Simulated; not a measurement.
# Run report: MnRh, single-point calculation

System: MnRh (2 atoms in the cell).
Method: DFT LDA, scalar-relativistic, plane waves, PAW, spin-polarised.

The structure derives from an entry of the Crystallography Open Database. Figures and captions count atoms from 1; the log counts them from 0 in places.

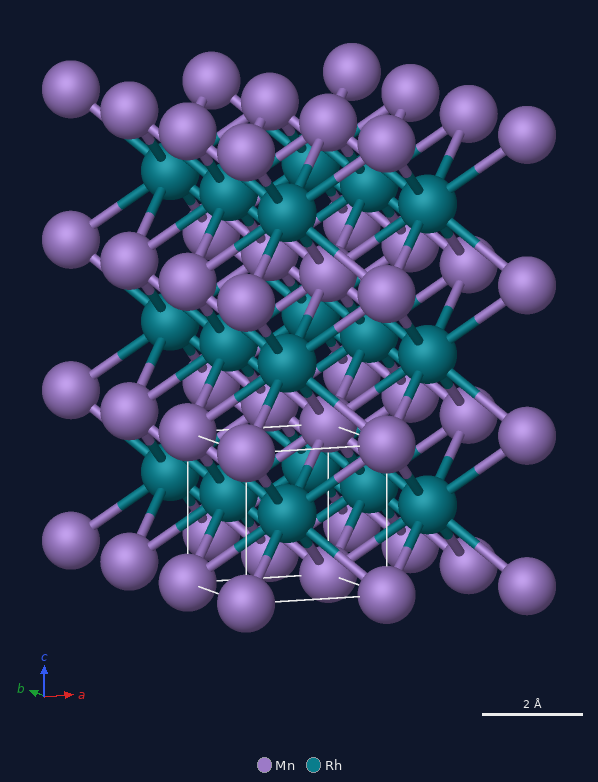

The structure as given in the input (ball-and-stick view of the cell of the calculation, repeated 2 × 3 × 3, seen slightly off an axis). Near neighbours in the crystal (not all of them lie inside the picture): Mn has 8 Rh at 2.64 Å; Rh has 8 Mn at 2.64 Å.

## Input
```yaml
crystal:
  lattice:
    - [3.0439996696, 0.0, 0.0]
    - [0.0, 3.0439996696, 0.0]
    - [0.0, 0.0, 3.0439996696]
  atoms:
    - { symbol: Mn, position: [0.0, 0.0, 0.0], spin: 3.5 }
    - { symbol: Rh, position: [0.5, 0.5, 0.5] }
basis:
  ecutwfc: 420
  ecutrho_ratio: 4
kpoints:
  mp_grid: { grid: [12, 12, 12] }
hamiltonian:
  xc: lda
scf:
  occupations: { method: gaussian, width: 0.05 }
output:
  forces: true
  stress: true
  eigenvalues: true
  populations: true
magnetization:
  spin_polarized: true
```

Command:
```bash
dft run input.yaml --threads 4 --pin off --max-ram 9216MiB --backend cpu --events-out ev --progress --plain --runs-dir out
```

## Log
```
Engine: dft, x86_64-unknown-linux-gnu
Pseudopotentials: kind: paw
Pseudopotential: Mn, paw, valence charge 15, recommended cutoff 420 eV (normal), Mn.paw
Pseudopotential: Rh, paw, valence charge 17, recommended cutoff 420 eV (normal), Rh.paw
Functional definition: SPW92
  exchange = slater_x
  correlation = pw_c
Crystal: 2 atoms, lattice volume = 28.205 Å³
Basis set: ecut = 420 eV, 515 PW (Γ)
Bands: 22, of which v1, the nominal top of the filled ones, is band 16 counted from 1 (15 counted from 0)
Symmetry: 48 space group operations
Space group: Pm-3m (ITA 221), of the structure as read, at distance tolerance 3.0e-5 Å
Magnetic group: BNS 221.92 (UNI 1594), of the structure as read, at distance tolerance 3.0e-5 Å
k-points: 84 of 1728
Non-local potential: Mn, projectors of the file, l = 0: 3, l = 1: 2, l = 2: 3, l = 3: 1
Non-local potential: Rh, projectors of the file, l = 0: 3, l = 1: 2, l = 2: 2, l = 3: 1
PAW form: soft (Blöchl's): semilocal exchange-correlation on the pseudo side does not see the compensation charge
PAW frozen core: Mn, regenerated for the run's functional, and the local potential with it (the file was generated under x = pbe(κ = 0.804, μ = 0.2195149727645171), c = pbe(β = 0.06672455060314922))
PAW frozen core: Rh, regenerated for the run's functional, and the local potential with it (the file was generated under x = pbe(κ = 0.804, μ = 0.2195149727645171), c = pbe(β = 0.06672455060314922))
PAW one-centre angular grid: Mn, 590 points (default); XC on 64 Gauss nodes
PAW one-centre angular grid: Rh, 590 points (default); XC on 64 Gauss nodes
Initial density: superposition of atomic densities (chi_scale 0.1, normalization cell)
Starting moments: Σ|m| = 3.5 μB on 1 of 2 sites
Initial wavefunctions: pseudopotential atomic-orbital guess
Functional: x = slater, c = lda
SCF iter   1: F=—  HF=-10120.153750 eV  |F-HF|=—  |Δ(HF+E_count)|=         —  Δρ=8.32e-2 (↑4.13e-2 ↓8.32e-2)  dr2=4.61e0  dr2_m=2.10e-1  M=3.890 μB ∫|m|=3.898 μB  β_m=0.30  ethr=3.10e-3  ⟨swp⟩=4.5  Hψ=13822  notcnv=0
Mixer restart at iter 1: flushing history
preconditioner: auto → none  [metal: Δε(μ)=0.010 eV  Ē_g=7.393 eV  σ=0.050 eV  W_gap=0.11  n_scr=6 (ndim 8)  ℏωp=28.0 eV  f_vac=0.000  D(μ)=3.21/eV (n_scr^D=32)  sad-step TF]
SCF iter   2: F=—  HF=-10119.640521 eV  |F-HF|=—  |Δ(HF+E_count)|=   5.13e-1  Δρ=4.89e-2 (↑1.89e-2 ↓4.89e-2)  dr2=1.04e0  dr2_m=1.50e-1  M=3.945 μB ∫|m|=3.962 μB  β_m=0.45  ethr=3.10e-3  ⟨swp⟩=2.4  Hψ=6703  notcnv=0  defer=198
SCF iter   3: F=—  HF=-10119.601992 eV  |F-HF|=—  |Δ(HF+E_count)|=   3.85e-2  Δρ=2.29e-2 (↑2.29e-2 ↓1.34e-2)  dr2=1.11e-1  dr2_m=6.30e-2  M=4.058 μB ∫|m|=4.078 μB  β_m=0.60  ethr=3.10e-3  ⟨swp⟩=2.0  Hψ=5618  notcnv=0  defer=198
SCF iter   4: F=—  HF=-10119.683863 eV  |F-HF|=—  |Δ(HF+E_count)|=         —  Δρ=1.62e-2 (↑1.62e-2 ↓8.25e-3)  dr2=9.68e-2  dr2_m=1.57e-2  M=4.050 μB ∫|m|=4.073 μB  β_m=0.60  ethr=3.46e-4  ⟨swp⟩=2.9  Hψ=8250  notcnv=0  defer=199
Mixer restart at iter 4: flushing history
SCF iter   5: F=—  HF=-10119.717460 eV  |F-HF|=—  |Δ(HF+E_count)|=   3.36e-2  Δρ=2.46e-2 (↑2.46e-2 ↓1.16e-2)  dr2=3.35e-1  dr2_m=1.68e-2  M=4.080 μB ∫|m|=4.106 μB  β_m=0.36  ethr=3.02e-4  ⟨swp⟩=3.0  Hψ=7962  notcnv=0  defer=198  recentre
SCF iter   6: F=—  HF=-10119.669425 eV  |F-HF|=—  |Δ(HF+E_count)|=   4.80e-2  Δρ=4.86e-3 (↑4.86e-3 ↓3.12e-3)  dr2=3.80e-3  dr2_m=3.15e-3  M=4.059 μB ∫|m|=4.085 μB  β_m=0.59  ethr=3.02e-4  ⟨swp⟩=2.8  Hψ=7933  notcnv=0  defer=200
SCF iter   7: F=—  HF=-10119.677235 eV  |F-HF|=—  |Δ(HF+E_count)|=   7.81e-3  Δρ=2.28e-3 (↑8.79e-4 ↓2.28e-3)  dr2=2.81e-3  dr2_m=2.06e-4  M=4.059 μB ∫|m|=4.086 μB  β_m=0.49  ethr=1.19e-5  ⟨swp⟩=2.0  Hψ=6839  notcnv=0  defer=204
SCF iter   8: F=—  HF=-10119.676673 eV  |F-HF|=—  |Δ(HF+E_count)|=   5.62e-4  Δρ=4.02e-4 (↑4.02e-4 ↓2.08e-4)  dr2=6.50e-5  dr2_m=1.25e-5  M=4.063 μB ∫|m|=4.091 μB  β_m=0.72  ethr=8.79e-6  ⟨swp⟩=2.0  Hψ=4975  notcnv=0  defer=200
SCF iter   9: F=—  HF=-10119.676751 eV  |F-HF|=—  |Δ(HF+E_count)|=   7.86e-5  Δρ=1.81e-4 (↑1.81e-4 ↓6.13e-5)  dr2=1.03e-5  dr2_m=2.07e-6  M=4.063 μB ∫|m|=4.091 μB  β_m=0.68  ethr=2.03e-7  ⟨swp⟩=2.1  Hψ=5134  notcnv=0  defer=202
SCF iter  10: F=—  HF=-10119.676748 eV  |F-HF|=—  |Δ(HF+E_count)|=   3.09e-6  Δρ=4.06e-5 (↑4.06e-5 ↓2.50e-5)  dr2=1.06e-6  dr2_m=1.05e-7  M=4.063 μB ∫|m|=4.091 μB  β_m=0.84  ethr=3.23e-8  ⟨swp⟩=2.2  Hψ=5182  notcnv=0  defer=202
SCF iter  11: F=—  HF=-10119.676748 eV  |F-HF|=—  |Δ(HF+E_count)|=   8.27e-8  Δρ=5.14e-6 (↑5.14e-6 ↓3.68e-6)  dr2=1.51e-8  dr2_m=2.06e-9  M=4.063 μB ∫|m|=4.091 μB  β_m=0.90  ethr=3.32e-9  ⟨swp⟩=2.3  Hψ=5061  notcnv=0  defer=200
SCF iter  12: F=-10119.676748 eV  HF=-10119.676748 eV  |F-HF|=9.70e-10  |Δ(HF+E_count)|=   1.46e-9  Δρ=1.10e-6 (↑7.14e-7 ↓1.10e-6)  dr2=1.10e-9  dr2_m=4.59e-11  M=4.063 μB ∫|m|=4.091 μB  ethr=4.72e-11  ⟨swp⟩=4.8  Hψ=12979  notcnv=0
SCF 1 converged in 12 iterations: F = -10119.676748 eV  dr2 = 1.10e-9
  greatest PAW one-centre occupation: 1.002 electrons in one spin orbital (limit 2), on the Mn atom at site 0 (counted from 0), in its partial waves of l = 1
```

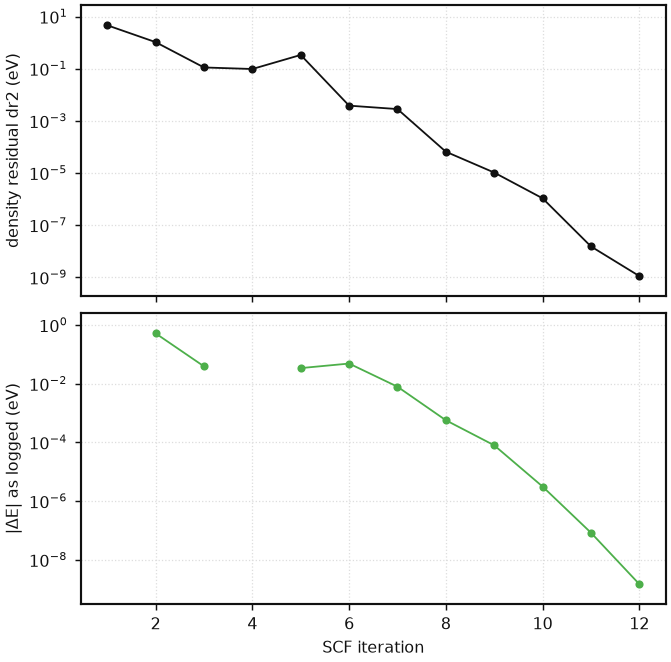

Convergence of the self-consistent field: density residual dr2 and size of the energy change against the SCF iteration. The residual comes down, with one marked jump up, by a factor of about 3, at step 5.

```
SCF converged after 12 iterations
Magnetization: 4.0628 μB (18.0314 up, 13.9686 down)
Absolute magnetization: 4.0908 μB (∫|ρ↑−ρ↓|, with the PAW one-centre terms)
Spin contamination: 0.0972 ħ² per cell (⟨S²⟩ above its minimum at these occupations)
Per-site moments (μB) at R_I (Å): [(3.3832790577124694, 1.087424680231328), (0.5512358595738203, 1.087424680231328)]
Free energy (F): -10119.676748 eV
Harris-Foulkes:  -10119.676748 eV  (|F-HF|=9.70e-10)
Internal energy: -10119.675033 eV  (E = F + TS)
E sigma→0 (E₀):  -10119.675891 eV
Entropy (-TS):   -0.001715 eV (-0.857 meV/atom)
Fermi energy:    18.000573 eV
--- Per-component energies (eV) ---
  E_band       = -340.309403
  E_kinetic    = 874.134876
  E_local      = -3468.466508  (includes V_loc(G=0)·N_el)
  E_nonlocal   = 610.424912
  E_hartree    = 1320.059110
  E_xc         = -332.019891
  E_vxc        = -421.509678  (∫ρ·V_xc dr)
  E_paw        = -4708.044074  (= ΣΔE_a)
  E_vpaw       = -575.012955  (= ΣTr[D̂ρ^β])
  E_aug_tail   = 0.000751  (compensation charges beyond the density's cutoff)
  E_ewald      = -4416.770645
  E_core_change = 1.006435  (= ΣΔE_core)
  E_smearing   = -0.001715  (= −TS)
  E_closure    = -0.000000  (closes the sum)
  Σ components = -10119.676748   (vs F -10119.676748, Δ=0.00e0)
--- Forces (eV/Å), atoms counted from 1 ---
  atom   1  Mn    -0.00000000    -0.00000000     0.00000000
  atom   2  Rh     0.00000000     0.00000000    -0.00000000
  max |Σ_I F_I| component: 4.21e-30 eV/Å
--- Stress (GPa, compression-positive) ---
      -16.676727       0.000000       0.000000
        0.000000     -16.676727       0.000000
        0.000000       0.000000     -16.676727
  P = ⅓ Tr σ = -16.6767 GPa (-166.767 kbar)
--- Band table (eV; the first three rows and the last of 168) ---
  k-point 0 ↑: bands = ["-62.1143", "-60.3610", "-31.1868", "-31.1868", "-31.1868", "-28.2623", "-28.2623", "-28.2623", "10.0723", "12.7848", "12.7848", "15.3634", "15.3634", "15.3634", "16.9802", "16.9802", "18.2757", "18.2757", "18.2757", "26.4332", "26.4332", "26.4332"]
  k-point 1 ↑: bands = ["-62.1139", "-60.3608", "-31.1894", "-31.1860", "-31.1860", "-28.2704", "-28.2625", "-28.2625", "10.2069", "12.8465", "12.8646", "15.3619", "15.3619", "15.4072", "16.9021", "17.0105", "18.1135", "18.1135", "18.2217", "25.7453", "26.7430", "26.7430"]
  k-point 2 ↑: bands = ["-62.1128", "-60.3600", "-31.1964", "-31.1838", "-31.1838", "-28.2925", "-28.2629", "-28.2629", "10.5991", "13.0287", "13.0853", "15.3644", "15.3644", "15.5365", "16.6747", "17.0978", "17.7008", "17.7008", "18.0647", "24.2163", "27.5947", "27.5947"]
  k-point 83 ↓: bands = ["-59.9103", "-58.4972", "-27.9251", "-27.9251", "-27.9251", "-27.7208", "-27.7208", "-27.7208", "14.3536", "14.3536", "14.3536", "17.1196", "17.1196", "17.1196", "18.3103", "18.3103", "20.3708", "20.3708", "26.8764", "27.1423", "27.1423", "27.1423"]
--- Löwdin populations: 2 sites ---
  site symbol       q [e]    m [muB]
     0     Mn     14.4974     3.5535
     1     Rh     17.2125     0.5299
  spilling = 0.009065 (of n_electrons = 32.000000)
```

## File populations.tsv
```
# site	symbol	l	j	q_up	q_dn
# orbitals = lowdin
# n_electrons = 32.000000
# spilling = 0.009065
0	Mn	0_3S	-	0.999227	0.999368
0	Mn	0_4S	-	0.424842	0.426436
0	Mn	1_3P	-	2.998594	2.998182
0	Mn	2_3D	-	4.602778	1.047999
1	Rh	0_4S	-	0.995286	0.995045
1	Rh	0_5S	-	0.418985	0.453281
1	Rh	1_4P	-	2.997582	2.995778
1	Rh	2_4D	-	4.459324	3.897220
```

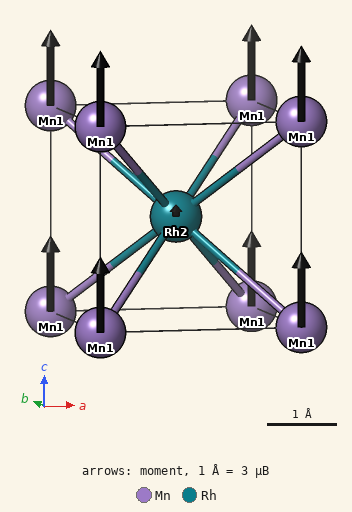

Magnetic moments of the sites as black arrows (ball-and-stick view of the cell of the calculation, seen slightly off an axis; atoms are numbered from 1 in the order of the input); small moments hardly show. The run is collinear, so the axis drawn is arbitrary. Site moments: Mn1 (3.38 μB); Rh2 (0.55 μB). They are counted near the atoms and needn't add up to the moment of the cell.

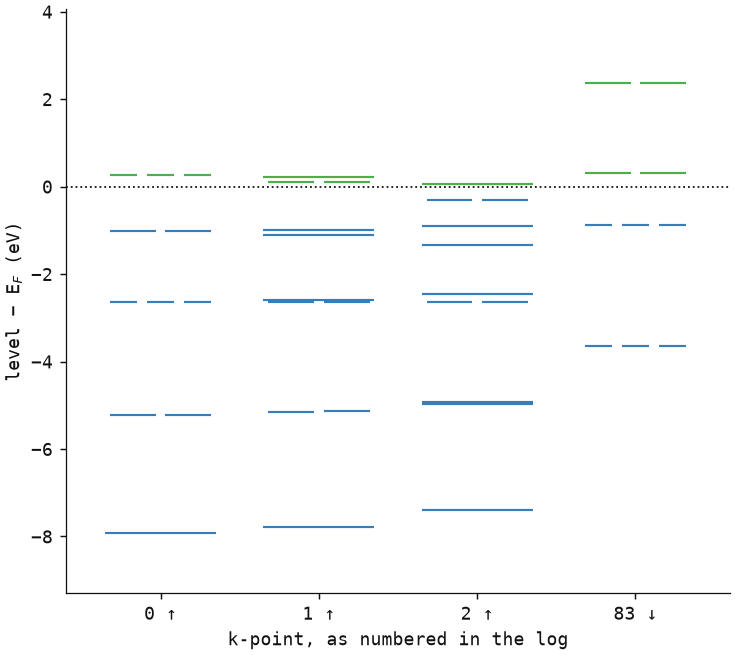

Kohn–Sham levels near the Fermi level (dotted) at the few k-points that the log prints; levels within 0.02 eV of each other stand side by side. The system is metallic on the full mesh.

## Results in brief

- outcome: converged
- space group (tolerance 0.01 Å): Pm-3m (221)
- electrons treated: 32
- free energy: −10119.6767 eV
- Fermi energy: 18.001 eV
- gap on the k-point mesh: none (metallic)
- net moment of the cell: 4.06 μB
- integrated absolute moment: 4.09 μB
- pressure: −16.68 GPa
- largest force (length of the vector): under 0.001 eV/Å
- hardware: 4 threads of Intel Xeon (Sapphire Rapids), 32 GiB of memory available, shared host
- wall time: 2.3 s (CPU time 7.5 s)
- peak memory: 0.46 GiB

## Notes

The cell is under a tension of 16.7 GPa at this level, so it is not at its equilibrium volume.
